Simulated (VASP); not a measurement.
# MgF₂: electron bands, by element

Sellaite (MgF₂) (space group P4₂/mnm, No. 136), with a = 4.686 Å and c = 3.092 Å. Computed with LDA in VASP (5 × 5 × 8 k-points). The size of the dots shows how much of each state lies on each element, as shares of the weight projected on atoms.

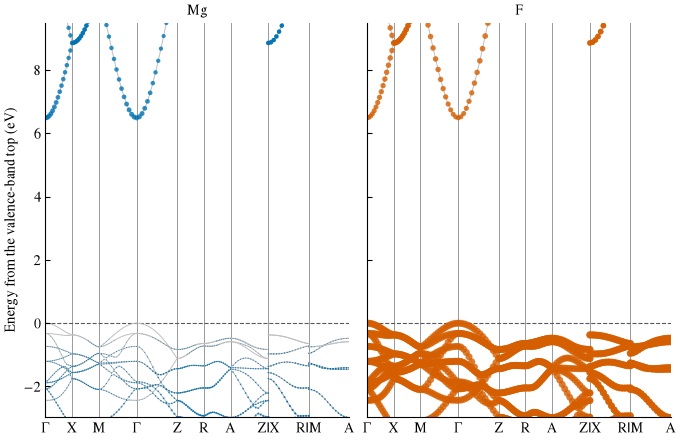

At the valence-band top, at Γ, nearly all of the weight lies on F. At the conduction-band bottom, at Γ, 51 % of the weight lies on Mg and 49 % on F. Both band edges lie at Γ on this path. The gap is 6.49 eV and direct on this path, to within 0.01 eV. LDA as a rule gives too small a gap, so the measured one is probably larger.

Cost of the run (VASP, SCF and bands, LDA, MgF2, 6 atoms, k-mesh 5×5×8, cutoff 520 eV): 18 s of wall time on 4 MPI ranks of AMD EPYC 9R45 (Zen 5), shared host.
